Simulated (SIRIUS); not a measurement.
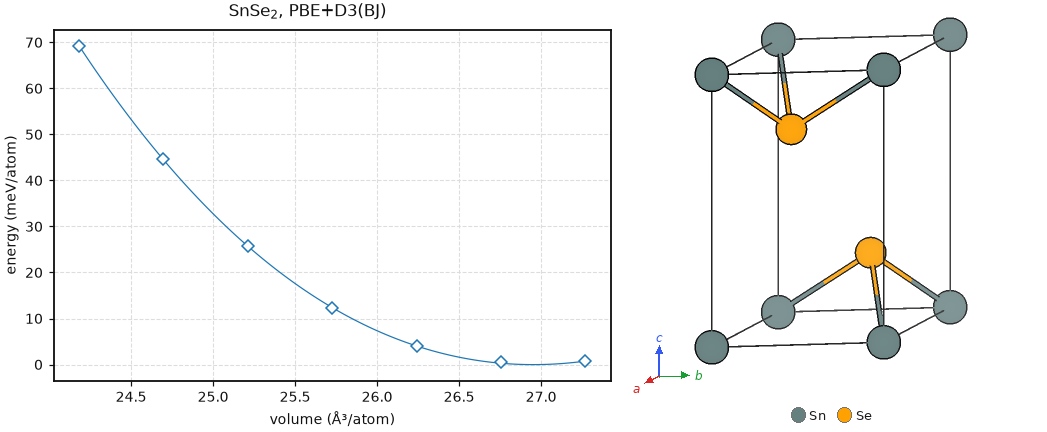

The figure shows the energy against volume for SnSe₂, space group P-3m1 (No. 164). The conventional cell is drawn beside the plot.

Cell as given: a = 3.811 Å, b = 3.811 Å, c = 6.136 Å, α = 90.00°, β = 90.00°, γ = 120.00°; 3 atoms.

Computed with SIRIUS 7.12.0: all-electron LAPW DFT, no spin polarisation; energies at scaled volumes of the given cell, shape and fractions fixed, counted from the fit's minimum, third-order Birch-Murnaghan fit. Level: PBE with D3(BJ).

| setting | value |
| --- | --- |
| k mesh | 5×5×3 |
| occupations | Fermi–Dirac |
| smearing width | 0.05 eV |
| potentials | all electron FP LAPW |
| program settings | basis apw+lo standard, gk cutoff 3.56 1/bohr, pw cutoff 20 1/bohr |

Question: How stiff is the solid, and where is its volume at rest?

Answer: A third-order Birch–Murnaghan fit gives V0 = 26.95 Å³/atom, B0 = 66.5 GPa and B′ = 3.5.

Limits of the calculation: shape and atomic fractions are frozen while scaling, which makes layered, chain and framework solids too stiff.

Timing: the PBE+D3(BJ) equation of state behind this (3 atoms in its input) needed 12 min on one thread of Intel Xeon Platinum 8259CL (Skylake/Cascade Lake). The host was shared with other jobs, which can slow a run.
